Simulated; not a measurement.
# Sr_i (6-fold void) in SrAl2S4 (Cccm), charge 0, part 2 of 2

How does the lattice of SrAl2S4 (Cccm) respond to Sr_i (6-fold void) at charge 0, and which states lie at the filling edge? The model is a cell of 56 host atoms with 1 Sr put in.

Plane-wave PAW DFT, PBEsol and LDA; relaxation and single points of a defect supercell.

So far: Starting point; Geometry, PBEsol.

## (3) Single point

Level of this step: plane-wave PAW DFT, PBEsol; single point of a neutral defect supercell on the structure relaxed with PBEsol.

The relaxed structure is kept and the sampling changed to a 2×2×2 shifted mesh. This run also reports how far each state near the gap is spread.

The sampling is now a 2×2×2 shifted mesh.

q0.point/input.yaml

```yaml
crystal:
  checkpoint: "../q0.relax.run"
  host: checkpoint
basis:
  ecutwfc: 420
  xc_grid: 2
hamiltonian:
  xc: pbesol
kpoints:
  mp_grid: { grid: [2, 2, 2], shift: [0.5, 0.5, 0.5] }
scf:
  occupations: { method: fermi_dirac, width: 0.01 }
  max_iter: 60
output:
  forces: true
  eigenvalues: true
  charged_corrections:
    epsilon: [5.15, 4.65, 4.64]
    static_epsilon: [9.32, 8.46, 7.92]
    defect_position: [0.110877, 0.110877, 0.889123]
  eigenstates: { localisation: true }
  populations: true
  band_densities: [{ bands: [v1, v1] }, { bands: [c1, c1] }]
  write_density: true
  write_potential: true
  volumetric_format: npy
  elf: true
checkpoint:
  read: "../q0.relax.run"
  write: "../q0.point.run"
  compress: false
  write_wavefunctions: false
  write_every: 100000
```

Launch:

```
dft run input.yaml --threads 4 --pin off --max-ram 7536MiB --backend cpu --events-out ev --progress --plain --runs-dir out
```

Numbers of over 12 decimals in the logs are rounded to 6 here.

The program printed:

```text
[...]
crystal.checkpoint: the structure is that of <dir>, a `relax` run, at its step 8: its result, under pbesol at a charge of 0 e; 57 atoms read, 0 with a starting moment; crystal.structure_sha256 for this input is
[...]
Crystal: 57 atoms, lattice volume = 1277.713 Å³
Basis set: ecut = 420 eV, 24919 PW (Γ), exchange–correlation on 200×162×160 points (8 copies of the dense FFT grid, shifted against one another)
Bands: 222, of which v1, the nominal top of the filled ones, is band 165 counted from 1 (164 counted from 0)
Symmetry: 1 space group operations
[...]
k-points: 4 of 8 (time reversal used)
[...]
Stability of the state it starts from, as read at its close in the unpolarized treatment: not read negative (Ritz values of 1 − χ₀K, real part plus size of imaginary part, from 1.1 to 1.3, by its mixing steps under no symmetry)
[...]
iter 1 solved again at ethr=5.44e-6 eV; its pass at ethr=3.10e-3 eV (dr2=1.80e-2 eV) is discarded
SCF iter   1: F=—  HF=-68220.880369 eV  |F-HF|=—  |Δ(HF+E_count)|=         —  Δρ=7.34e-4  dr2=3.06e-2  ethr=5.44e-6  ⟨swp⟩=9.2  Hψ=7908  notcnv=0
eigensolver tolerance schedule calibrated: the retry pair's looser diagonalisation under-reported the residual by θ = 0.41 (0.15/decade); [...]
[...]
SCF iter   2: F=—  HF=-68220.875419 eV  |F-HF|=—  |Δ(HF+E_count)|=   4.95e-3  Δρ=3.55e-4  dr2=3.72e-3  ethr=4.13e-6  ⟨swp⟩=5.0  Hψ=1603  notcnv=0
[...]
SCF iter   8: F=-68220.875629 eV  HF=-68220.875629 eV  |F-HF|=1.41e-8  |Δ(HF+E_count)|=   2.26e-7  Δρ=8.61e-7  dr2=3.10e-8  ethr=1.35e-11  ⟨swp⟩=17.0  Hψ=7974  notcnv=0
SCF 1 converged in 8 iterations: F = -68220.875629 eV  dr2 = 3.10e-8
[...]
SCF converged after 8 iterations
Free energy (F): -68220.875629 eV
[...]
Internal energy: -68220.875251 eV  (E = F + TS)
E sigma→0 (E₀):  -68220.875440 eV
Entropy (-TS):   -0.000378 eV (-0.007 meV/atom)
Fermi energy:    8.613385 eV
[...]
--- Forces (eV/Å), atoms counted from 1 ---
  atom   1  Sr    -0.00496956     0.01066326     0.02073655
  atom   2  Sr     0.04214207    -0.00879916    -0.05045730
  [... 13 atoms left out ...]
  atom  16  Al    -0.00751268     0.05048622     0.01940207
  [... 10 atoms left out ...]
  atom  27  S      0.00042974     0.01500164    -0.03197607
  [... 2 atoms left out ...]
  atom  30  S     -0.04101593     0.01825299    -0.07028527
  [... 3 atoms left out ...]
  atom  34  S      0.04486771     0.00918979     0.04450642
  [... 3 atoms left out ...]
  atom  38  S      0.01908722     0.00972737     0.04669942
  [... 3 atoms left out ...]
  atom  42  S      0.00014364     0.04214695     0.01282695
  [... 1 atom left out ...]
  atom  44  S     -0.05139505    -0.01359859     0.00399766
  atom  45  S      0.03944507     0.06140067    -0.00423167
  atom  46  S     -0.01390213    -0.01154316     0.01474999
  [... 10 atoms left out ...]
  atom  57  Sr    -0.00394656    -0.04230357     0.02462823
  max |Σ_I F_I| component: 4.51e-6 eV/Å
--- Band table (eV) ---
[...]
[... further k-points left out ...]
--- Löwdin populations: 57 sites ---
  site symbol       q [e]
     0     Sr      8.3301
     1     Sr      8.4948
  [... 13 atoms left out ...]
    15     Al      2.5186
  [... 10 atoms left out ...]
    26      S      6.5857
  [... 2 atoms left out ...]
    29      S      6.5835
  [... 3 atoms left out ...]
    33      S      6.5843
  [... 3 atoms left out ...]
    37      S      6.5816
  [... 3 atoms left out ...]
    41      S      6.5872
  [... 1 atom left out ...]
    43      S      6.5835
    44      S      6.5877
    45      S      6.5842
  [... 10 atoms left out ...]
    56     Sr      8.4063
  spilling = 0.014734 (of n_electrons = 330.000000)
--- Band densities, each state counted as filled ---
  window                                       electrons  max residual (eV)  cut levels
  bands: [v1, v1]                               2.000000             2.6e-9           0
  bands: [c1, c1]                               2.000000             1.3e-4           0
```

Run time: 95 s. Hardware: 4 threads of Arm Neoverse V1, shared host; peak memory 4.9 GiB.

Under PBEsol at a 2×2×2 shifted mesh the largest force component on this structure is 0.08 eV/Å.

States next to the filling edge at the first k-point, on the run's own zero (eigenstates.tsv). The participation number counts the atoms that a state is spread over, of 57; bands count from 0.

```tsv
spin	band	energy (eV)	occupation	participation	largest share on	share
both	159	4.460	2.00	36.6	S46	0.04
both	160	4.520	2.00	36.0	S36	0.05
both	161	4.552	2.00	33.8	S50	0.05
both	162	4.575	2.00	36.7	S54	0.04
both	163	4.590	2.00	37.6	S29	0.04
both	164	8.363	2.00	16.5	Sr3	0.13
both	165	8.681	0.00	40.0	Sr7	0.07
both	166	8.806	0.00	47.6	Al22	0.04
both	167	8.831	0.00	50.8	Sr5	0.04
both	168	8.849	0.00	48.1	Sr8	0.05
both	169	8.921	0.00	48.1	Sr5	0.06
```

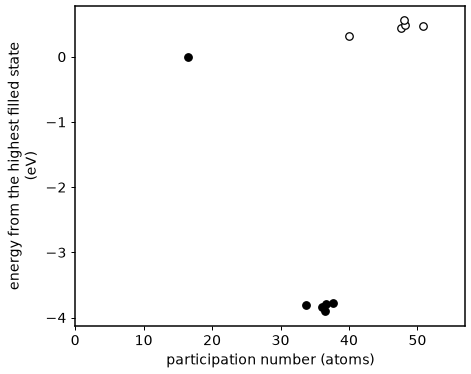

States next to the filling edge at the first k-point: energy against spread. Filled marks are occupied, open marks empty.

Under PBEsol at the first k-point of a 2×2×2 shifted mesh, the highest filled state is spread over 17 of 57 atoms, and the lowest empty one, 0.32 eV above it, is spread over 40 of 57 atoms.

Löwdin populations of the atoms near the centre, and their excess over far atoms of the same element, which can also hold differences between inequivalent host sites (the log counts sites from 0):

```tsv
atom	distance from the centre (Å)	electrons	excess
Sr57	0.28	8.406	0.079
S30	2.88	6.583	0.021
S27	2.91	6.586	0.023
S45	2.99	6.588	0.025
S46	2.99	6.584	0.022
S42	3.17	6.587	0.025
S44	3.18	6.583	0.021
S38	3.34	6.582	0.019
```

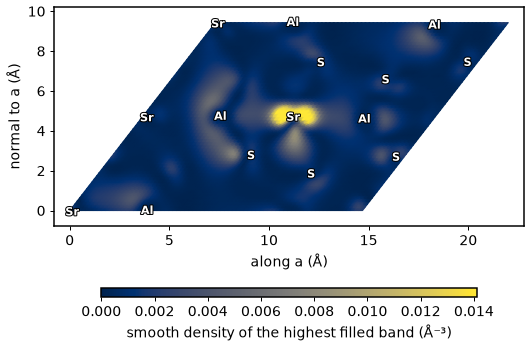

Smooth density of the highest filled band in the ac plane at fractional y = 0.111, through the centre, with atoms of Sr and Al and S within 0.45 Å of it.

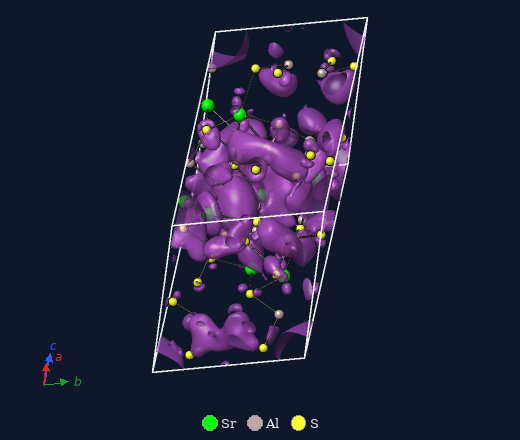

Surface of smooth density of the highest filled band = 0.0017 Å⁻³, which holds about 70 % of the integral of its size. Bonds to atoms that aren't drawn are left out.

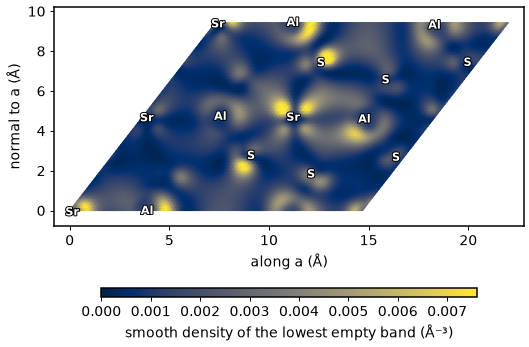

Smooth density of the lowest empty band in the ac plane at fractional y = 0.111, through the centre, with atoms of Sr and Al and S within 0.45 Å of it.

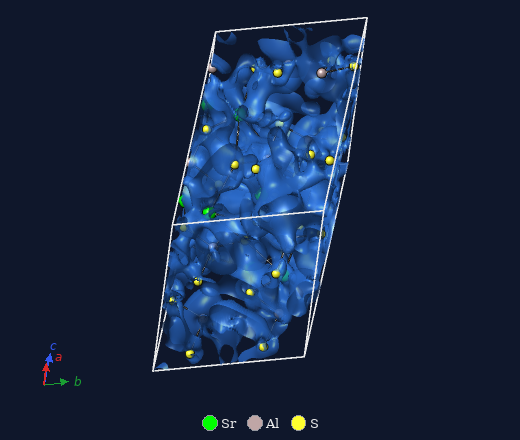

Surface of smooth density of the lowest empty band = 0.0015 Å⁻³, which holds about 70 % of the integral of its size. Bonds to atoms that aren't drawn are left out.

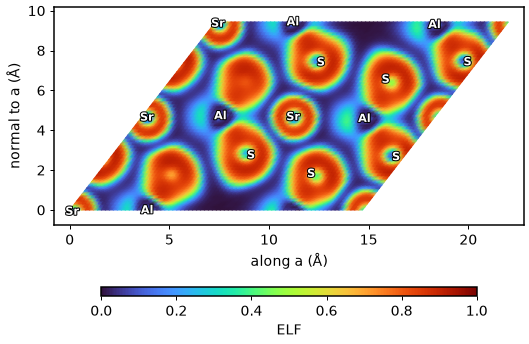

ELF in the ac plane at fractional y = 0.111, through the centre, with atoms of Sr and Al and S within 0.45 Å of it. It is the smooth field of the valence electrons, not physical close to the nuclei.

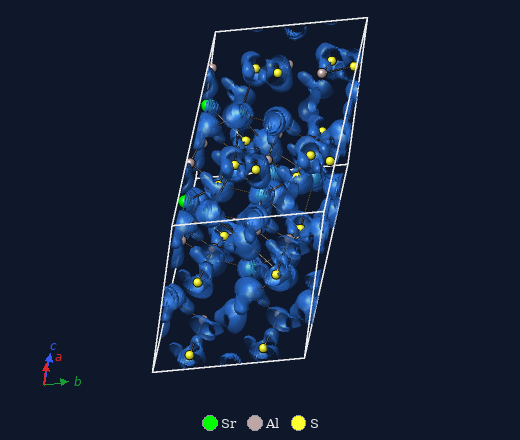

Surface of ELF = 0.84. Bonds to atoms that aren't drawn are left out.

## (4) Single point on the relaxed structure, LDA

LDA on the same structure is run to see how far the result rests on the functional, though not on the errors that semilocal functionals share; the sampling changes too, to one point at (¼, ¼, ¼), so differences hold both changes. This run also reports how far each state near the gap is spread.

The sampling is now one point at (¼, ¼, ¼).

q0.lda/input.yaml, as its differences from q0.point/input.yaml of step 3:

```diff
@@ -7,5 +7,5 @@
 hamiltonian:
-  xc: pbesol
+  xc: lda
 kpoints:
-  mp_grid: { grid: [2, 2, 2], shift: [0.5, 0.5, 0.5] }
+  mp_grid: { grid: [1, 1, 1], shift: [0.25, 0.25, 0.25] }
 scf:
@@ -26,6 +26,4 @@
   volumetric_format: npy
-  elf: true
 checkpoint:
-  read: "../q0.relax.run"
-  write: "../q0.point.run"
+  write: "../q0.lda.run"
   compress: false
```

The program printed:

```text
[...]
Crystal: 57 atoms, lattice volume = 1277.713 Å³
Basis set: ecut = 420 eV, 24919 PW (Γ), exchange–correlation on 200×162×160 points (8 copies of the dense FFT grid, shifted against one another)
Bands: 222, of which v1, the nominal top of the filled ones, is band 165 counted from 1 (164 counted from 0)
Symmetry: 1 space group operations
[...]
k-points: 1
[...]
SCF iter   1: F=—  HF=-67113.971537 eV  |F-HF|=—  |Δ(HF+E_count)|=         —  Δρ=8.21e-3  dr2=3.17e0  ethr=1.77e-3  ⟨swp⟩=10.0  Hψ=1419  notcnv=0  defer=16
[...]
SCF iter   9: F=-67113.230717 eV  HF=-67113.230717 eV  |F-HF|=1.01e-8  |Δ(HF+E_count)|=   9.78e-8  Δρ=1.49e-6  dr2=7.17e-8  ethr=3.03e-11  ⟨swp⟩=23.0  Hψ=2144  notcnv=0
SCF 1 converged in 9 iterations: F = -67113.230717 eV  dr2 = 7.17e-8
[...]
SCF converged after 9 iterations
Free energy (F): -67113.230717 eV
[...]
atom  46  S      0.03312060     0.01249140    -0.12754675
  [... 10 atoms left out ...]
  atom  57  Sr     0.00002073     0.00241529    -0.00123734
  max |Σ_I F_I| component: 2.99e-6 eV/Å
--- Band table (eV) ---
[...]
--- Löwdin populations: 57 sites ---
  site symbol       q [e]
     0     Sr      8.3381
     1     Sr      8.5118
  [... 13 atoms left out ...]
    15     Al      2.5322
  [... 10 atoms left out ...]
    26      S      6.5813
  [... 2 atoms left out ...]
    29      S      6.5798
  [... 3 atoms left out ...]
    33      S      6.5770
  [... 3 atoms left out ...]
    37      S      6.5761
  [... 3 atoms left out ...]
    41      S      6.5806
  [... 1 atom left out ...]
    43      S      6.5777
    44      S      6.5809
    45      S      6.5777
  [... 10 atoms left out ...]
    56     Sr      8.4209
  spilling = 0.014641 (of n_electrons = 330.000000)
--- Band densities, each state counted as filled ---
  window                                       electrons  max residual (eV)  cut levels
  bands: [v1, v1]                               2.000000            9.1e-10           0
  bands: [c1, c1]                               2.000000             2.2e-4           0
[key lines of the parts left out:]
Fermi energy:    8.288587 eV
```

Elapsed: 24 s, on 4 threads; peak memory 1.7 GiB; 92 s of CPU time.

Under LDA at one point at (¼, ¼, ¼) the largest force component on this structure is 0.14 eV/Å, so it isn't at rest in these settings.

Under LDA at one point at (¼, ¼, ¼), the highest filled state is spread over 16 of 57 atoms, and the lowest empty one, 0.27 eV above it, is spread over 36 of 57 atoms.

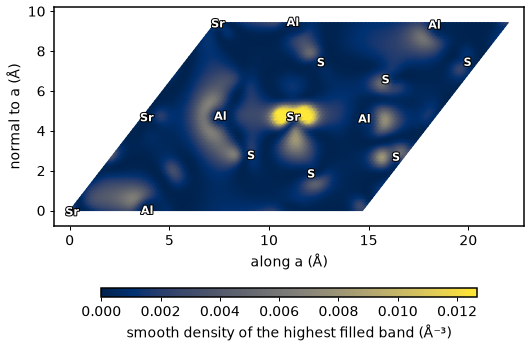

Smooth density of the highest filled band in the ac plane at fractional y = 0.111, through the centre, with atoms of Sr and Al and S within 0.45 Å of it.

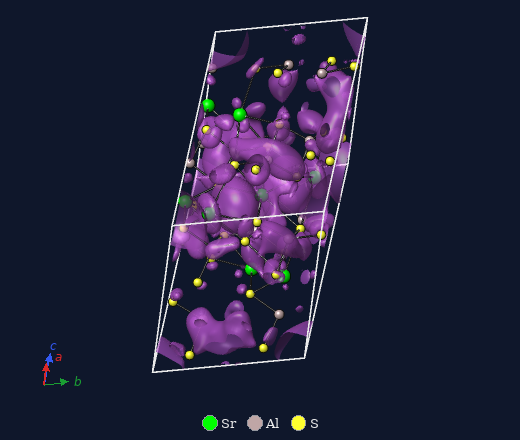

Surface of smooth density of the highest filled band = 0.0021 Å⁻³, which holds about 70 % of the integral of its size. Bonds to atoms that aren't drawn are left out.

From the caveats of place-levels on the PBEsol run of this state at a 2×2×2 shifted mesh, each cut to its opening words:

- charge 0: its displacements don't fall off away from the defect: farther atoms stand 0.072 Å off the host's places

## (5) Results

```json
{"charge": "0", "total moment": "none, the run has no spin polarisation", "energy gained in the first finished relaxation of this state as set up": "2.05 eV, from the start as set up", "largest displacement from the places given at the start (PBEsol)": "0.61 Å", "neighbours of Sr57 (PBEsol)": "S 3.05, S 3.07, S 3.08, S 3.09, S 3.10, S 3.11, S 3.13, S 3.13 Å", "highest filled state at the first k-point (PBEsol, 2×2×2 shifted mesh)": "spread over 17 of 57 atoms", "lowest empty state at the first k-point (PBEsol, 2×2×2 shifted mesh)": "0.32 eV above it, spread over 40 of 57 atoms", "highest filled state at the first k-point (LDA, one point at (¼, ¼, ¼))": "spread over 16 of 57 atoms", "lowest empty state at the first k-point (LDA, one point at (¼, ¼, ¼))": "0.27 eV above it, spread over 36 of 57 atoms"}
```

At charge 0 the cell relaxes by 2.05 eV from its start (a figure that depends in part on that start) in its first finished relaxation; after the last one (PBEsol) atoms stand up to 0.61 Å from the places given at the start; at the first k-point (PBEsol, 2×2×2 shifted mesh) the highest filled state is spread over 17 of 57 atoms and the lowest empty one lies 0.32 eV above it. place-levels (PBEsol) holds charge 0 at 0 μB (lowest) and 2 μB (0.13 eV over the lowest), and puts (+1/0) at 3.61 eV and (0/−1) at 3.84 eV (with band filling) above the valence top, with a gap of 3.80 eV. The energy fell by 2.055 eV from the randomly displaced start; against the sites as typed, Sr3 ends farthest off, by 0.61 Å, once the mean shift is taken out. What this leaves open (PBEsol results): PBEsol makes the gap too small and tends to spread out bound carriers.

[Logs are printed without paths, hosts, clocks, repeated set-up lines and the standing remarks that a program may print on its own settings, such as how far it seeks lower states.]

[Hosts, paths, dates, database ids (printed as entryN), source tags and the programs' standing remarks are cut or masked in the printed files.]

[A defect's name tells the site on which it was built; relaxed atoms can leave that site.]

[For some hosts the program warned that the k-mesh of the response run may be too coarse for force constants and the static dielectric constant; such warnings are not shown here.]
